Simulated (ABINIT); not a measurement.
# BaLiF3 (Pm-3m): changed settings of a GW run in ABINIT, part 2 of 2

A base run on BaLiF3 (Pm-3m), then changed inputs.

ABINIT 10.8.3.22 (patched build); LDA and many-body steps on it, plane waves. Known limits of the many-body steps: not at the basis limit; no spin-orbit coupling; coarse k mesh.

So far. Step 2 (Screening, 2×2×2 mesh, 38 bands, screening to 87.1 eV): Local fields lower ε∞ by 7 %. On a Γ-centred mesh this coarse the value itself is usually too large, while a short band sum pulls it down. Step 3 (Base): The gap on the mesh goes from 6.55 eV to 10.47 eV, a correction of +3.92 eV.

### 6. Smaller part of the screening matrix

Level of this step: G0W0 on LDA, plane waves, norm-conserving pseudopotentials (ABINIT).

The input, run.abi:

```
acell 3*1.0 Angstrom
rprim 
  3.988581640000 0.000000000000 0.000000000000
  0.000000000000 3.988581640000 0.000000000000
  0.000000000000 0.000000000000 3.988581640000
ntypat 3
znucl 56 3 9
natom 5
typat 1 2 3 3 3
xred 
  0.000000000000 0.000000000000 0.000000000000
  0.500000000000 0.500000000000 0.500000000000
  0.000000000000 0.500000000000 0.500000000000
  0.500000000000 0.500000000000 0.000000000000
  0.500000000000 0.000000000000 0.500000000000
pp_dirpath "pseudos"
pseudos "Ba.upf, Li.upf, F.upf"
ecut 36
ngkpt 2 2 2
nshiftk 1
shiftk 0 0 0
kptopt 1
chksymbreak 0
istwfk *1
occopt 1
irdwfk 1
optdriver 4
nband 38
gwcalctyp 0
ecutsigx 36
symsigma 1
nkptgw 1
kptgw 
  0.0000000000 0.0000000000 0.0000000000
bdgw 
  15 19
ecuteps 0.8
irdscr 1
ppmodel 1
indata_prefix "in"
outdata_prefix "out"
tmpdata_prefix "tmp"
```

Started as:

```bash
$ abinit run.abi > log
```

The program printed:

```text
.Version 10.8.3.22 of ABINIT. v10.8.2 released Aug 2026.

 Symmetries : space group Pm -3 m (#221); Bravais cP (primitive cubic)
[... echo of the input left out ...]
== DATASET  1 ==================================================================
-   mpi_nproc: 1, omp_nthreads: -1 (-1 if OMP is not activated)

--- !DatasetInfo
iteration_state: {dtset: 1, }
dimensions: {natom: 5, nkpt: 4, mband: 38, nsppol: 1, nspinor: 1, nspden: 1, mpw: 4468, }
cutoff_energies: {ecut:  36.0, pawecutdg:  -1.0, }
electrons: {nelect:   3.40000000E+01, charge:   0.00000000E+00, occopt:   1.00000000E+00, tsmear:   1.00000000E-02, }

 SIGMA: Calculation of the GW corrections

 Based on a program developped by R.W. Godby, V. Olevano, G. Onida, and L. Reining.
 Incorporated in ABINIT by V. Olevano, G.-M. Rignanese, and M. Torrent.
.Using double precision arithmetic ; gwpc =  8

[... cell and pseudopotentials left out ...]
--------------------------------------------------------------------------------

 ==== K-mesh for the wavefunctions ====
 Number of points in the irreducible wedge :     4
[... list of points left out ...]
 Together with 48 symmetry operations and time-reversal symmetry
 yields     8 points in the full Brillouin Zone.

 ==== Q-mesh for screening function ====
 Number of points in the irreducible wedge :     4
[... list of points left out ...]
 Together with 48 symmetry operations and time-reversal symmetry
 yields     8 points in the full Brillouin Zone.

 vcoul_init : cutoff-mode = AUXILIARY_FUNCTION
 q-points for optical limit:   1
     1)      0.000010    0.000020    0.000030
 setmesh: FFT mesh size selected  =    45x   45x   45
          total number of points  =        91125

 Number of electrons calculated from density =   34.0000; Expected =   34.0000
[...]
number of q-points in IBZ                           4
 number of symmetry operations                      48
 number of k-points in BZ                            8
 number of q-points in BZ                            8
 number of frequencies for dSigma/dE                 9
 frequency step for dSigma/dE [eV]                0.25
 number of omega for Sigma on real axis              0
 max omega for Sigma on real axis  [eV]           0.00
 zcut for avoiding poles [eV]                     0.10

 EPSILON^-1 parameters (SCR file):
 dimension of the eps^-1 matrix on file            123
 dimension of the eps^-1 matrix used                19
 number of plane-waves for wavefunctions          4385
 number of bands                                    38
 number of q-points in IBZ                           4
 number of frequencies                               2
 number of real frequencies                          1
 number of imag frequencies                          1

 matrix elements of self-energy operator (all in [eV])

 Perturbative Calculation

--- !SelfEnergy_ee
iteration_state: {dtset: 1, }
kpoint     : [   0.000,    0.000,    0.000, ]
spin       : 1
KS_gap     :    6.550
QP_gap     :   12.151
Delta_QP_KS:    5.601
data: !SigmaeeData |
     Band     E0 <VxcDFT>   SigX SigC(E0)      Z dSigC/dE  Sig(E)    E-E0       E
       15   1.789 -22.500 -29.824   3.509   0.865  -0.157 -25.799  -3.299  -1.510
       16   1.789 -22.500 -29.824   3.509   0.865  -0.157 -25.799  -3.299  -1.510
       17   1.789 -22.500 -29.824   3.509   0.865  -0.157 -25.799  -3.299  -1.510
       18   8.340 -10.222  -4.967  -2.666   0.889  -0.125  -7.921   2.301  10.641
       19   8.340 -10.222  -4.967  -2.666   0.889  -0.125  -7.921   2.301  10.641

== END DATASET(S) ==============================================================
================================================================================

 -outvars: echo values of variables after computation  --------
           etotal      0.0000000000E+00
            nband          38
             nkpt           4
          spgroup         221
 [... the other variables as echoed above ...]

 Calculation completed.
```

It took 2.7 s on 1 MPI rank of Arm Neoverse V2, shared host; peak memory 0.21 GiB.

Numbers from this step:

| Property | Result |
| --- | --- |
| G0W0 gap on the points computed | 12.15 eV |
| starting gap on the mesh | 6.550 eV |
| k of the valence top | 0, 0, 0 |
| k of the conduction bottom | 0, 0, 0 |
| Z at the valence top | 0.865 |
| Z at the conduction bottom | 0.889 |
| least direct G0W0 gap on the computed points | 12.15 eV |

### 7. Broadening of the poles

run.abi, as its differences from that of step 6:

```diff
@@ -36,5 +36,6 @@
   15 19
-ecuteps 0.8
+ecuteps 3.2
 irdscr 1
 ppmodel 1
+zcut 0.01 eV
 indata_prefix "in"
```

Started as:

```bash
$ abinit run.abi > log
```

The program printed:

```text
.Version 10.8.3.22 of ABINIT. v10.8.2 released Aug 2026.

 Symmetries : space group Pm -3 m (#221); Bravais cP (primitive cubic)
[... echo of the input left out ...]
== DATASET  1 ==================================================================
-   mpi_nproc: 1, omp_nthreads: -1 (-1 if OMP is not activated)

--- !DatasetInfo
iteration_state: {dtset: 1, }
dimensions: {natom: 5, nkpt: 4, mband: 38, nsppol: 1, nspinor: 1, nspden: 1, mpw: 4468, }
cutoff_energies: {ecut:  36.0, pawecutdg:  -1.0, }
[...]
17   1.789 -22.500 -29.824   5.368   0.802  -0.246 -24.069  -1.570   0.220
       18   8.340 -10.222  -4.967  -2.590   0.883  -0.132  -7.868   2.355  10.694
       19   8.340 -10.222  -4.967  -2.590   0.883  -0.132  -7.868   2.355  10.694

== END DATASET(S) ==============================================================
================================================================================

 -outvars: echo values of variables after computation  --------
           etotal      0.0000000000E+00
            nband          38
             nkpt           4
          spgroup         221
 [... the other variables as echoed above ...]

 Calculation completed.
```

It took 3.1 s on 1 MPI rank; peak memory 0.22 GiB.

Numbers from this step:

```
G0W0 gap on the points computed              : 10.47 eV
starting gap on the mesh                     : 6.550 eV
k of the valence top                         : 0, 0, 0
k of the conduction bottom                   : 0, 0, 0
least direct G0W0 gap on the computed points : 10.47 eV
```

Against G0W0 in ABINIT (2×2×2 mesh, 38 bands, screening to 87.1 eV, Godby-Needs plasmon pole), the gap moves by +0.000 eV.

### 8. Point off the mesh

run.abi, as its differences from that of step 7:

```diff
@@ -33,5 +33,5 @@
 kptgw 
-  0.0000000000 0.0000000000 0.0000000000
+  0.137 0.291 0
 bdgw 
-  15 19
+  17 18
 ecuteps 3.2
@@ -39,3 +39,2 @@
 ppmodel 1
-zcut 0.01 eV
 indata_prefix "in"
```

Started as:

```bash
$ abinit run.abi > log
```

The program printed:

```text
.Version 10.8.3.22 of ABINIT. v10.8.2 released Aug 2026.

 Symmetries : space group Pm -3 m (#221); Bravais cP (primitive cubic)
================================================================================
 Values of the parameters that define the memory need of the present run
     intxc =       0    ionmov =       0      iscf =       7    lmnmax =       6
     lnmax =       6     mgfft =      45  mpssoang =       3    mqgrid =    3001
     natom =       5  nloc_mem =       1    nspden =       1   nspinor =       1
    nsppol =       1      nsym =      48    n1xccc =    2501    ntypat =       3
    occopt =       1   xclevel =       1
-    mband =          38        mffmem =           1         mkmem =           4
       mpw =        4468          nfft =       91125          nkpt =           4
================================================================================
  Rough estimation (10% accuracy) of disk space for files :
================================================================================

--------------------------------------------------------------------------------
------------- Echo of variables that govern the present computation ------------
--------------------------------------------------------------------------------
 -outvars: echo values of preprocessed input variables --------
            acell      1.8897261259E+00  1.8897261259E+00  1.8897261259E+00 Bohr

             bdgw          17      18
      chksymbreak           0
             ecut      3.60000000E+01 Hartree
          ecuteps      3.20000000E+00 Hartree
         ecutsigx      3.60000000E+01 Hartree
          ecutwfn      3.60000000E+01 Hartree
-          fftalg         112
           irdscr           1
           irdwfk           1

              ixc       -1012
[...]
- 56.00000  10.00000  180309                  znucl, zion, pspdat
12 -1012 2 -1 1912                            pspcod,pspxc,lmax,lloc,mmax
     nproj     2     2     2
  pspatm : epsatm=   25.95172157
         --- l  ekb(1:nproj) -->
[...]
pspatm: atomic psp has been read  and splines computed

- Li Generated using ONCVPSP code by D. R. Hamann
-  3.00000   3.00000  180309                  znucl, zion, pspdat
12 -1012 1 -1 1944                            pspcod,pspxc,lmax,lloc,mmax
     nproj     2     2     0
  pspatm : epsatm=    2.61415252
         --- l  ekb(1:nproj) -->
[...]
pspatm: atomic psp has been read  and splines computed

- F Generated using ONCVPSP code by D. R. Hamann
-  9.00000   7.00000  201202                  znucl, zion, pspdat
12 -1012 2 -1 824                             pspcod,pspxc,lmax,lloc,mmax
     nproj     2     2     1
  pspatm : epsatm=    4.94580260
         --- l  ekb(1:nproj) -->
             0    6.487052    1.061847
             1   -4.029087   -1.312559
             2   -2.364936
 pspatm: atomic psp has been read  and splines computed

   1.47571158E+03                                ecore*ucvol(ha*bohr**3)
--------------------------------------------------------------------------------

 ==== K-mesh for the wavefunctions ====
 Number of points in the irreducible wedge :     4
 Reduced coordinates and weights :

     1)     0.00000000E+00  0.00000000E+00  0.00000000E+00       0.12500
     2)     5.00000000E-01  0.00000000E+00  0.00000000E+00       0.37500
     3)     5.00000000E-01  5.00000000E-01  0.00000000E+00       0.37500
     4)     5.00000000E-01  5.00000000E-01  5.00000000E-01       0.12500

 Together with 48 symmetry operations and time-reversal symmetry
 yields     8 points in the full Brillouin Zone.

--- !ERROR
message: |
    k-point [ 1.3700E-01,  2.9100E-01,  0.0000E+00]  not in the list of k points treated in the preparatory SCF run.
     Change kptgw, or shiftk of previous run.

--- from the log ---
k-point [ 1.3700E-01,  2.9100E-01,  0.0000E+00]  not in the list of k points treated in the preparatory SCF run.
     Change kptgw, or shiftk of previous run.
```

It took 1.7 s on 1 MPI rank; peak memory 0.05 GiB.

The run stopped with an error after 1.7 s.

The program's words: k-point [ 1.3700E-01,  2.9100E-01,  0.0000E+00]  not in the list of k points treated in the preparatory SCF run. Change kptgw, or shiftk of previous run.

The fault put into this input: point off the mesh.

### 9. Another k mesh than the file's

run.abi, as its differences from that of step 8:

```diff
@@ -18,3 +18,3 @@
 ecut 36
-ngkpt 2 2 2
+ngkpt 3 3 3
 nshiftk 1
@@ -33,5 +33,5 @@
 kptgw 
-  0.137 0.291 0
+  0.0000000000 0.0000000000 0.0000000000
 bdgw 
-  17 18
+  15 19
 ecuteps 3.2
```

Started as:

```bash
$ abinit run.abi > log
```

The program printed:

```text
.Version 10.8.3.22 of ABINIT. v10.8.2 released Aug 2026.

 Symmetries : space group Pm -3 m (#221); Bravais cP (primitive cubic)
================================================================================
 Values of the parameters that define the memory need of the present run
     intxc =       0    ionmov =       0      iscf =       7    lmnmax =       6
     lnmax =       6     mgfft =      45  mpssoang =       3    mqgrid =    3001
     natom =       5  nloc_mem =       1    nspden =       1   nspinor =       1
    nsppol =       1      nsym =      48    n1xccc =    2501    ntypat =       3
    occopt =       1   xclevel =       1
-    mband =          38        mffmem =           1         mkmem =           4
       mpw =        4438          nfft =       91125          nkpt =           4
================================================================================
  Rough estimation (10% accuracy) of disk space for files :
================================================================================

--------------------------------------------------------------------------------
------------- Echo of variables that govern the present computation ------------
--------------------------------------------------------------------------------
 -outvars: echo values of preprocessed input variables --------
            acell      1.8897261259E+00  1.8897261259E+00  1.8897261259E+00 Bohr

             bdgw          15      19
      chksymbreak           0
             ecut      3.60000000E+01 Hartree
          ecuteps      3.20000000E+00 Hartree
         ecutsigx      3.60000000E+01 Hartree
          ecutwfn      3.60000000E+01 Hartree
-          fftalg         112
           irdscr           1
           irdwfk           1

              ixc       -1012
[...]
.Using double precision arithmetic ; gwpc =  8

 Real(R)+Recip(G) space primitive vectors, cartesian coordinates (Bohr,Bohr^-1):
 R(1)=  7.5373269  0.0000000  0.0000000  G(1)=  0.1326730  0.0000000  0.0000000
 R(2)=  0.0000000  7.5373269  0.0000000  G(2)=  0.0000000  0.1326730  0.0000000
 R(3)=  0.0000000  0.0000000  7.5373269  G(3)=  0.0000000  0.0000000  0.1326730
 Unit cell volume ucvol=  4.2820532E+02 bohr^3
 Angles (23,13,12)=  9.00000000E+01  9.00000000E+01  9.00000000E+01 degrees

--- Pseudopotential description ------------------------------------------------
- Ba Generated using ONCVPSP code by D. R. Hamann
- 56.00000  10.00000  180309                  znucl, zion, pspdat
12 -1012 2 -1 1912                            pspcod,pspxc,lmax,lloc,mmax
     nproj     2     2     2
  pspatm : epsatm=   25.95172157
         --- l  ekb(1:nproj) -->
[...]
pspatm: atomic psp has been read  and splines computed

- Li Generated using ONCVPSP code by D. R. Hamann
-  3.00000   3.00000  180309                  znucl, zion, pspdat
12 -1012 1 -1 1944                            pspcod,pspxc,lmax,lloc,mmax
     nproj     2     2     0
  pspatm : epsatm=    2.61415252
         --- l  ekb(1:nproj) -->
[...]
pspatm: atomic psp has been read  and splines computed

- F Generated using ONCVPSP code by D. R. Hamann
-  9.00000   7.00000  201202                  znucl, zion, pspdat
12 -1012 2 -1 824                             pspcod,pspxc,lmax,lloc,mmax
     nproj     2     2     1
  pspatm : epsatm=    4.94580260
         --- l  ekb(1:nproj) -->
             0    6.487052    1.061847
             1   -4.029087   -1.312559
             2   -2.364936
 pspatm: atomic psp has been read  and splines computed

   1.47571158E+03                                ecore*ucvol(ha*bohr**3)
--------------------------------------------------------------------------------

--- !ERROR
message: |
    hdr%kptrlatt_orig: [2, 0, 0, 0, 2, 0, 0, 0, 2]
    dtset%kptrlatt_orig: [3, 0, 0, 0, 3, 0, 0, 0, 3]

--- from the log ---
hdr%kptrlatt_orig: [2, 0, 0, 0, 2, 0, 0, 0, 2]
    dtset%kptrlatt_orig: [3, 0, 0, 0, 3, 0, 0, 0, 3]
```

It took 1.7 s on 1 MPI rank; peak memory 0.05 GiB.

The run stopped with an error after 1.7 s.

The program's words: hdr%kptrlatt_orig: [2, 0, 0, 0, 2, 0, 0, 0, 2] dtset%kptrlatt_orig: [3, 0, 0, 0, 3, 0, 0, 0, 3]

The fault put into this input: another k mesh than the file's.

### 10. Side by side

Times are wall times on 1 MPI rank of Arm Neoverse V2, shared host, good to a factor of about two. A run's time includes the screening step that it read.

| run | mesh | bands | screening cutoff (eV) | DFT gap (eV) | gap on the mesh (eV) | direct (eV) | ε∞ used | time |
| --- | --- | --- | --- | --- | --- | --- | --- | --- |
| base | 2×2×2 | 38 | 87.1 | 6.550 | 10.474 | 10.474 | 2.64 | 9.4 s |
| exchange cutoff | 2×2×2 | 38 | 87.1 | 6.550 | 10.482 | 10.482 | 2.64 | 9.9 s |
| fewer bands in the self-energy | 2×2×2 | 23 | 87.1 | 6.550 | 10.970 | 10.970 | 2.64 | 9.2 s |
| smaller part of the screening matrix | 2×2×2 | 38 | 21.8 | 6.550 | 12.151 | 12.151 | 2.64 | 8.9 s |
| broadening of the poles | 2×2×2 | 38 | 87.1 | 6.550 | 10.474 | 10.474 | 2.64 | 9.3 s |

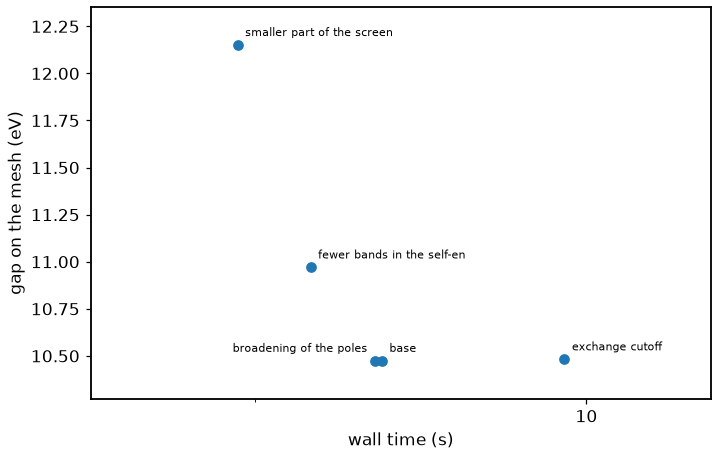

Result against wall time.

### 11. Summary of results

```json
{
  "base": "10.474 eV",
  "exchange cutoff": "10.482 eV",
  "fewer bands in the self-energy": "10.970 eV",
  "smaller part of the screening matrix": "12.151 eV",
  "broadening of the poles": "10.474 eV",
  "known limits": "not at the basis limit; no spin-orbit coupling; coarse k mesh"
}
```

What this shows: Exchange cutoff: +0.008 eV against base (keys changed: ecutsigx). Fewer bands in the self-energy: +0.496 eV against base (keys changed: nband). Smaller part of the screening matrix: +1.677 eV against base (keys changed: ecuteps). Broadening of the poles: no change against base (keys changed: zcut). Bands and cutoff are finite, so the gap is not at the basis limit. The miss can reach some tenths of an eV and take either sign; the mesh is an error of its own. In the G0W0 runs levels were corrected at 1 k point alone, so a gap called «on the mesh» is the least over those, and an edge elsewhere would be missed. The 2×2×2 mesh is coarse for this cell, which bears on the long-range parts of exchange and screening. This is the ideal cubic cell; many perovskites, halides above all, are cubic only on average, and local tilts or off-centring can widen the gap. The many-body steps are scalar-relativistic: spin-orbit coupling is not in them.

[Paths, hosts, dates, memory and timing lines, banners, echoed tables and standing remarks are left out of the program output.]

[Logs are printed without paths, hosts, clocks, repeated set-up lines and the standing remarks that a program may print on its own settings, such as how far it seeks lower states.]

[Runs of the session that timed out or met a known fault of the program may be left out.]

[Hosts, paths, dates, database ids (printed as entryN), source tags and the programs' standing remarks are cut or masked in the printed files.]

[G0W0 gaps are taken among the corrected bands and points alone; a level outside them can change the order at an edge.]

[Where the unnamed code stands beside ABINIT at settings called matched, ABINIT's density can come from a denser mesh and the files from another edition; pairs whose starting gaps differed by over 0.03 eV were left out, so agreement reads better than it is.]
